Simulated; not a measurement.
Single-point calculation of Al$_{4}$Ni$_{4}$HC

System: Al$_{4}$Ni$_{4}$HC (slab, 10 atoms in the cell).
Method: DFT, PBEsol, plane waves, PAW, no spin polarisation.

The structure derives from an entry of the Crystallography Open Database. Figures and captions count atoms from 1; the log counts them from 0 in places.

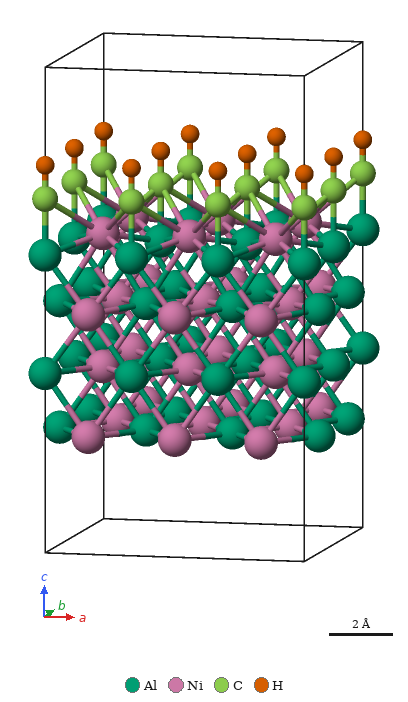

Figure 1. The input geometry (ball-and-stick view of the 3 × 2 repeat of the cell, with the vacuum cut short, seen slightly off an axis). An atom can appear more than once, as a periodic image.

## The input
```yaml
crystal:
  lattice:
    - [2.862165552, 0.0, 0.0]
    - [0.0, 4.0477133414, 0.0]
    - [0.0, 0.0, 26.1715700121]
  atoms:
    - { symbol: Al, position: [0.0, 0.5, 0.3247799041] }
    - { symbol: Ni, position: [0.5, 0.0, 0.3247799041] }
    - { symbol: Al, position: [0.0, 0.0, 0.4021102542] }
    - { symbol: Ni, position: [0.5, 0.5, 0.4021102542] }
    - { symbol: Al, position: [0.0, 0.5, 0.4820176639] }
    - { symbol: Ni, position: [0.5, 0.0, 0.4768148836] }
    - { symbol: Al, position: [0.0, 0.0, 0.5493001033] }
    - { symbol: Ni, position: [0.5, 0.5, 0.5675644541] }
    - { symbol: C, position: [0.0, 0.0, 0.6191911158] }
    - { symbol: H, position: [0.0, 0.0, 0.6610166226] }
basis:
  ecutwfc: 420
kpoints:
  mp_grid: { grid: [10, 7, 1] }
hamiltonian:
  xc: pbesol
scf:
  occupations: { method: gaussian, width: 0.1 }
  algorithm: direct_min
output:
  forces: true
  eigenvalues: true
efield:
  axis: 3
  dipole_correction: true
  ramp_width: 0.04
```

Command:
```bash
dft run input.yaml --threads 2 --pin off --max-ram 5120MiB --backend cpu --events-out ev --progress --plain --runs-dir out
```

## Output
```
Engine: dft, aarch64-unknown-linux-gnu
Pseudopotentials: kind: paw
Pseudopotential: Al, paw, valence charge 3, recommended cutoff 420 eV (normal), Al.paw
Pseudopotential: Ni, paw, valence charge 18, recommended cutoff 420 eV (normal), Ni.paw
Pseudopotential: C, paw, valence charge 4, recommended cutoff 420 eV (normal), C.paw
Pseudopotential: H, paw, valence charge 1, recommended cutoff 420 eV (normal), H.paw
Functional definition: PBEsol
  exchange = pbesol_x
  correlation = pbesol_c
Crystal: 10 atoms, lattice volume = 303.204 Å³
Basis set: ecut = 420 eV, 5959 PW (Γ), exchange–correlation on 40×60×360 points (8 copies of the dense FFT grid, shifted against one another)
Bands: 55, of which v1, the nominal top of the filled ones, is band 45 counted from 1 (44 counted from 0)
Symmetry: 4 space group operations
Space group: Pmm2 (ITA 25), of the structure as read, at distance tolerance 6.7e-5 Å
k-points: 24 of 70
Non-local potential: Al, projectors of the file, l = 0: 2, l = 1: 2, l = 2: 1
Non-local potential: Ni, projectors of the file, l = 0: 3, l = 1: 2, l = 2: 3, l = 3: 1
Non-local potential: C, projectors of the file, l = 0: 2, l = 1: 2, l = 2: 1
Non-local potential: H, projectors of the file, l = 0: 2, l = 1: 1
PAW form: soft (Blöchl's): semilocal exchange-correlation on the pseudo side does not see the compensation charge
PAW frozen core: Al, regenerated for the run's functional, and the local potential with it (the file was generated under x = pbe(κ = 0.804, μ = 0.2195149727645171), c = pbe(β = 0.06672455060314922))
PAW frozen core: Ni, regenerated for the run's functional, and the local potential with it (the file was generated under x = pbe(κ = 0.804, μ = 0.2195149727645171), c = pbe(β = 0.06672455060314922))
PAW frozen core: C, regenerated for the run's functional, and the local potential with it (the file was generated under x = pbe(κ = 0.804, μ = 0.2195149727645171), c = pbe(β = 0.06672455060314922))
PAW one-centre angular grid: Al, 110 points (default); XC on 64 Gauss nodes
PAW one-centre angular grid: Ni, 590 points (default); XC on 64 Gauss nodes
PAW one-centre angular grid: C, 110 points (default); XC on 64 Gauss nodes
PAW one-centre angular grid: H, 110 points (default); XC on 64 Gauss nodes
Initial density: superposition of atomic densities (neutral atoms: chi_scale 0, normalization atom), corrected by the library's trained network
Initial wavefunctions: pseudopotential atomic-orbital guess
Functional: x = pbesol(κ = 0.804, μ = 0.12345679012345678), c = pbesol(β = 0.046)
SCF iter   1: F=—  HF=-25579.947982 eV  |F-HF|=—  |Δ(HF+E_count)|=         —  Δρ=1.79e-2  dr2=2.55e0  ethr=1.77e-3  p=0.057 e·Å  D=3.41e-2 V/Å  ΔV_dip=-0.89 eV  dr2_dipole=5.56e-1  V_vac-E_F(+/−)=4.07/4.96 eV  ⟨swp⟩=13.2  Hψ=7202  notcnv=0
efield: sawtooth ramp at fractional position 0.9729 (placed from the atoms, in the widest stretch of the axis that holds none; the zero of the levels goes with the place), width 0.0400; the density the first Hamiltonian is built on has a dipole p = 0.057 e·Å; the dipole correction subtracts the counter field D = 3.41e-2 V/Å, which shifts the + side's vacuum level by -0.89 eV against the − side's; the planar-averaged density in the ramp window peaks in size at 1.8e-5 e/Å³
preconditioner: auto → LDOS  [metal: Δε(μ)=0.017 eV  Ē_g=6.306 eV  σ=0.100 eV  W_gap=0.09  n_scr=50 (ndim 8)  ℏωp=16.1 eV  f_vac=0.582  D(μ)=6.13/eV (n_scr^D=32)  β→1.0]
SCF iter   2: F=—  HF=-25580.278025 eV  |F-HF|=—  |Δ(HF+E_count)|=   3.30e-1  Δρ=3.48e-2  dr2=4.94e0  ethr=1.77e-3  p=0.121 e·Å  D=7.22e-2 V/Å  ΔV_dip=-1.89 eV  dr2_dipole=1.36e0  V_vac-E_F(+/−)=3.87/5.76 eV  ⟨swp⟩=5.2  Hψ=3688  notcnv=0  defer=9
SCF iter   3: F=—  HF=-25579.874536 eV  |F-HF|=—  |Δ(HF+E_count)|=   4.03e-1  Δρ=6.31e-3  dr2=4.10e-1  ethr=1.77e-3  p=0.081 e·Å  D=4.81e-2 V/Å  ΔV_dip=-1.26 eV  dr2_dipole=1.16e-1  V_vac-E_F(+/−)=3.91/5.17 eV  ⟨swp⟩=3.8  Hψ=2734  notcnv=0  defer=36
iter 4 solved again at ethr=4.90e-6 eV; its pass at ethr=4.61e-4 eV (dr2=4.36e-3 eV) is discarded
SCF iter   4: F=—  HF=-25579.862856 eV  |F-HF|=—  |Δ(HF+E_count)|=   1.17e-2  Δρ=8.94e-4  dr2=4.26e-3  ethr=4.90e-6  p=0.071 e·Å  D=4.23e-2 V/Å  ΔV_dip=-1.11 eV  dr2_dipole=9.96e-4  V_vac-E_F(+/−)=3.92/5.02 eV  ⟨swp⟩=4.5  Hψ=5621  notcnv=0  defer=27
SCF iter   5: F=—  HF=-25579.862683 eV  |F-HF|=—  |Δ(HF+E_count)|=   1.73e-4  Δρ=2.16e-4  dr2=3.19e-4  ethr=4.79e-6  p=0.070 e·Å  D=4.18e-2 V/Å  ΔV_dip=-1.09 eV  dr2_dipole=5.52e-5  V_vac-E_F(+/−)=3.94/5.03 eV  ⟨swp⟩=2.4  Hψ=2472  notcnv=0  defer=8
SCF iter   6: F=—  HF=-25579.862673 eV  |F-HF|=—  |Δ(HF+E_count)|=   9.44e-6  Δρ=9.74e-5  dr2=2.24e-5  ethr=3.58e-7  p=0.070 e·Å  D=4.20e-2 V/Å  ΔV_dip=-1.10 eV  dr2_dipole=9.40e-8  V_vac-E_F(+/−)=3.93/5.03 eV  ⟨swp⟩=2.1  Hψ=2415  notcnv=0  defer=5
SCF iter   7: F=—  HF=-25579.862674 eV  |F-HF|=—  |Δ(HF+E_count)|=   6.37e-7  Δρ=3.19e-5  dr2=2.67e-6  ethr=2.51e-8  p=0.070 e·Å  D=4.19e-2 V/Å  ΔV_dip=-1.10 eV  dr2_dipole=1.62e-7  V_vac-E_F(+/−)=3.94/5.03 eV  ⟨swp⟩=3.5  Hψ=2711  notcnv=0  defer=3
SCF iter   8: F=—  HF=-25579.862674 eV  |F-HF|=—  |Δ(HF+E_count)|=   5.87e-8  Δρ=1.90e-5  dr2=1.01e-6  ethr=3.00e-9  p=0.070 e·Å  D=4.20e-2 V/Å  ΔV_dip=-1.10 eV  dr2_dipole=1.65e-9  V_vac-E_F(+/−)=3.93/5.03 eV  ⟨swp⟩=3.5  Hψ=2798  notcnv=0  defer=2
SCF iter   9: F=—  HF=-25579.862674 eV  |F-HF|=—  |Δ(HF+E_count)|=   9.30e-8  Δρ=7.92e-6  dr2=1.66e-7  ethr=1.13e-9  p=0.070 e·Å  D=4.20e-2 V/Å  ΔV_dip=-1.10 eV  dr2_dipole=3.68e-10  V_vac-E_F(+/−)=3.93/5.03 eV  ⟨swp⟩=2.1  Hψ=2403  notcnv=0  defer=2
SCF iter  10: F=-25579.862674 eV  HF=-25579.862674 eV  |F-HF|=2.20e-8  |Δ(HF+E_count)|=   9.72e-9  Δρ=2.73e-6  dr2=2.11e-8  ethr=1.86e-10  p=0.070 e·Å  D=4.20e-2 V/Å  ΔV_dip=-1.10 eV  dr2_dipole=2.14e-11  V_vac-E_F(+/−)=3.93/5.03 eV  ⟨swp⟩=3.0  Hψ=2448  notcnv=0  defer=2
SCF 1 converged in 10 iterations: F = -25579.862674 eV  dr2 = 2.11e-8
  Residual-converged pass: ⟨swp⟩=4.0  Hψ=3817  notcnv=0  max |occ|·‖R‖ = 6.1e-6 eV (tolerance 6.7e-6 eV)  dr2=2.07e-8  dr2_onsite=3.30e-9  max |Δocc| = 2.3e-9
  greatest PAW one-centre occupation: 1.001 electrons in one spin orbital (limit 2), on the Ni atom at site 7 (counted from 0), in its partial waves of l = 1
```

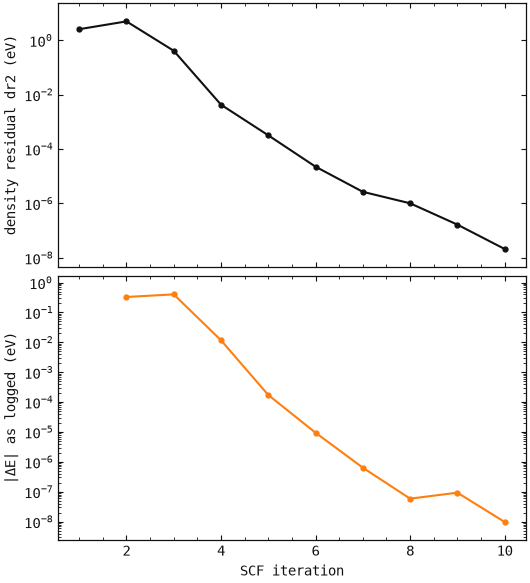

Figure 2. Convergence of the self-consistent field: density residual dr2 and size of the energy change against the SCF iteration. The residual falls almost steadily, with no more than small rises.

```
SCF converged after 10 iterations
Stability not checked: this state was not tested for a lower state beside it, because a direct minimisation reached the state, and no test of it is asked (direct_minimisation; see scf.lower_state_search)
Free energy (F): -25579.862674 eV
Harris-Foulkes:  -25579.862674 eV  (|F-HF|=2.20e-8)
Internal energy: -25579.835777 eV  (E = F + TS)
E sigma→0 (E₀):  -25579.849226 eV
Entropy (-TS):   -0.026897 eV (-2.690 meV/atom)
Fermi energy:    1.682795 eV
Dipole field:    D = 0.041997 V/Å  (p = 0.070370 e·Å, saw-weighted, corrected)
Work function:   Φ+ = 3.9342 eV   Φ− = 5.0333 eV
Levels:          The Fermi level and band energies are counted from a zero that moves with the ramp; work functions are not
--- Per-component energies (eV) ---
  E_band       = -2378.287114
  E_kinetic    = 1335.456131
  E_local      = -136816.136940  (includes V_loc(G=0)·N_el)
  E_nonlocal   = 2631.202827
  E_hartree    = 66618.690803
  E_xc         = -551.205838
  E_vxc        = -623.415720  (∫ρ·V_xc dr)
  E_paw        = -8311.120161  (= ΣΔE_a)
  E_vpaw       = -2146.727546  (= ΣTr[D̂ρ^β])
  E_aug_tail   = 0.000565  (compensation charges beyond the density's cutoff)
  E_efield     = 0.001478  (sawtooth field / dipole correction)
  E_vefield    = 3.929770  (∫n·V_field dr)
  E_ewald      = 49512.388545
  E_core_change = 0.886812  (= ΣΔE_core)
  E_smearing   = -0.026897  (= −TS)
  E_closure    = -0.000000  (closes the sum)
  Σ components = -25579.862674   (vs F -25579.862674, Δ=0.00e0)
--- Forces (eV/Å), atoms counted from 1 ---
  atom   1  Al    -0.00000000     0.00000000    -0.53935726
  atom   2  Ni     0.00000000     0.00000000     0.71531390
  atom   3  Al    -0.00000000     0.00000000    -0.71130158
  atom   4  Ni     0.00000000     0.00000000     0.54019557
  atom   5  Al    -0.00000000     0.00000000    -0.00296323
  atom   6  Ni    -0.00000000     0.00000000    -0.00496326
  atom   7  Al     0.00000000     0.00000000     0.01196931
  atom   8  Ni     0.00000000     0.00000000     0.00000109
  atom   9  C     -0.00000000     0.00000000    -0.00173704
  atom  10  H     -0.00000000     0.00000000    -0.00715082
  max |Σ_I F_I| component: 6.69e-6 eV/Å
--- Band table (eV; the first three rows and the last of 24) ---
  k-point 0: bands = ["-101.5619", "-101.3319", "-100.9278", "-100.7874", "-62.1525", "-62.1394", "-62.0725", "-61.8986", "-61.8884", "-61.8725", "-61.6086", "-61.4890", "-61.4237", "-61.3423", "-61.3119", "-61.3114", "-10.2644", "-9.0549", "-7.6172", "-5.7945", "-4.3107", "-2.6800", "-2.0389", "-1.6916", "-1.5830", "-1.4887", "-1.2628", "-1.2334", "-0.9062", "-0.5996", "-0.4591", "-0.4259", "-0.2931", "-0.1722", "-0.1363", "-0.0996", "0.1916", "0.2811", "0.4601", "0.4603", "0.5459", "0.5693", "0.6449", "1.1346", "2.5068", "2.6899", "3.5804", "4.0106", "4.3307", "4.5279", "5.1091", "5.5099", "5.7920", "6.2493", "6.4219"]
  k-point 1: bands = ["-101.5619", "-101.3319", "-100.9278", "-100.7874", "-62.1525", "-62.1394", "-62.0726", "-61.8987", "-61.8884", "-61.8725", "-61.6086", "-61.4891", "-61.4237", "-61.3423", "-61.3119", "-61.3114", "-10.2013", "-8.8828", "-7.4554", "-5.6633", "-4.2737", "-3.2023", "-2.5975", "-1.9684", "-1.7766", "-1.5491", "-1.1931", "-0.9638", "-0.8499", "-0.6106", "-0.5430", "-0.4828", "-0.2968", "-0.1845", "-0.1464", "-0.0912", "0.1862", "0.2787", "0.3064", "0.4331", "0.5588", "0.6516", "0.7880", "0.8560", "1.7764", "3.1039", "3.4481", "3.6270", "4.9158", "5.1987", "5.5219", "5.5562", "6.0099", "6.4461", "6.7247"]
  k-point 2: bands = ["-101.5619", "-101.3319", "-100.9278", "-100.7874", "-62.1526", "-62.1394", "-62.0728", "-61.8988", "-61.8883", "-61.8725", "-61.6087", "-61.4891", "-61.4238", "-61.3423", "-61.3119", "-61.3113", "-10.0584", "-8.3625", "-6.9738", "-5.3169", "-4.9254", "-3.7653", "-3.5999", "-2.3412", "-2.0107", "-1.5712", "-1.2295", "-1.0175", "-0.7977", "-0.6363", "-0.6257", "-0.5305", "-0.3600", "-0.2004", "-0.1528", "-0.0977", "0.0398", "0.1923", "0.2820", "0.3808", "0.5795", "0.6654", "0.7507", "0.9850", "1.4288", "2.0857", "3.7285", "3.9899", "4.1150", "5.7266", "6.4700", "6.6097", "6.9970", "7.0283", "7.5194"]
  k-point 23: bands = ["-101.5603", "-101.3303", "-100.9263", "-100.7859", "-62.1645", "-62.1504", "-62.0706", "-61.8971", "-61.8967", "-61.8862", "-61.6067", "-61.5131", "-61.4218", "-61.3403", "-61.3358", "-61.3094", "-8.6996", "-4.3082", "-3.9747", "-3.7152", "-3.2781", "-3.0504", "-2.4462", "-2.2712", "-2.1757", "-1.6061", "-1.4548", "-1.3197", "-1.2369", "-0.8769", "-0.7350", "-0.5304", "-0.5002", "-0.4354", "-0.3300", "-0.1860", "0.0498", "0.1881", "0.2561", "0.3929", "0.4484", "0.6106", "0.8957", "0.9051", "1.1768", "1.2627", "2.0633", "3.1624", "3.4413", "4.0415", "4.1365", "5.0156", "5.3879", "5.6123", "6.1986"]
```

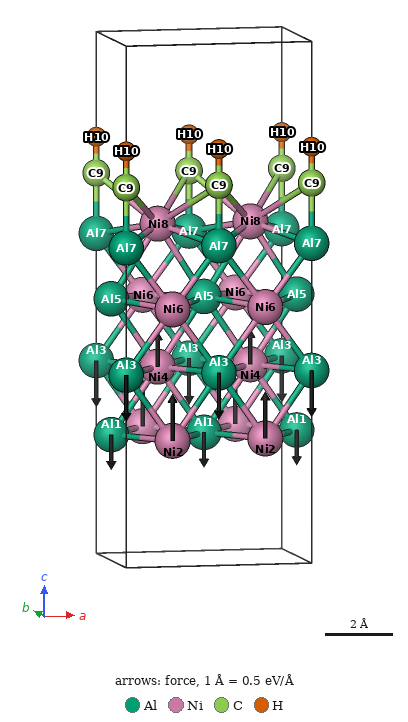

Figure 3. Forces on the atoms as black arrows (ball-and-stick view of the 2 × 1 repeat of the cell, with the vacuum cut short, seen slightly off an axis; atoms are numbered from 1 in the order of the input); the smallest are left out. The largest act on Ni2 (0.72 eV/Å); Al3 (0.71 eV/Å); Ni4 (0.54 eV/Å); Al1 (0.54 eV/Å). The geometry is not a stationary point of this energy.

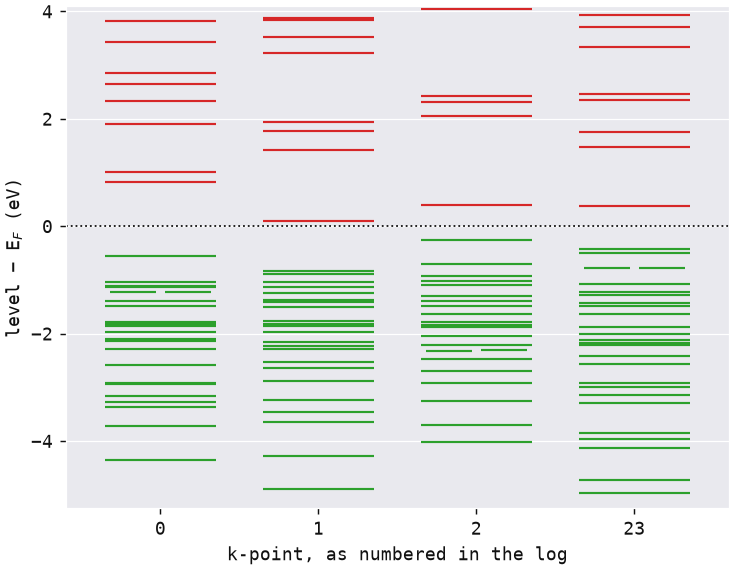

Figure 4. Kohn–Sham levels near the Fermi level (dotted) at the few k-points that the log prints; levels within 0.02 eV of each other stand side by side. The system is metallic on the full mesh.

## Summary

```tsv
quantity	value
outcome	converged
electrons treated	89
free energy	−25579.8627 eV
Fermi energy	1.683 eV
gap on the k-point mesh	none (metallic)
largest force (length of the vector)	0.715 eV/Å
hardware	2 threads of Arm Neoverse V1, 24 GiB of memory available, shared host
wall time	2.4 min (CPU time 4.8 min)
peak memory	1.1 GiB
```

## Remarks

Settings chosen away from the usual ones: scf.algorithm set to direct_min. The run has no spin polarisation, so a magnetic state may lie lower.
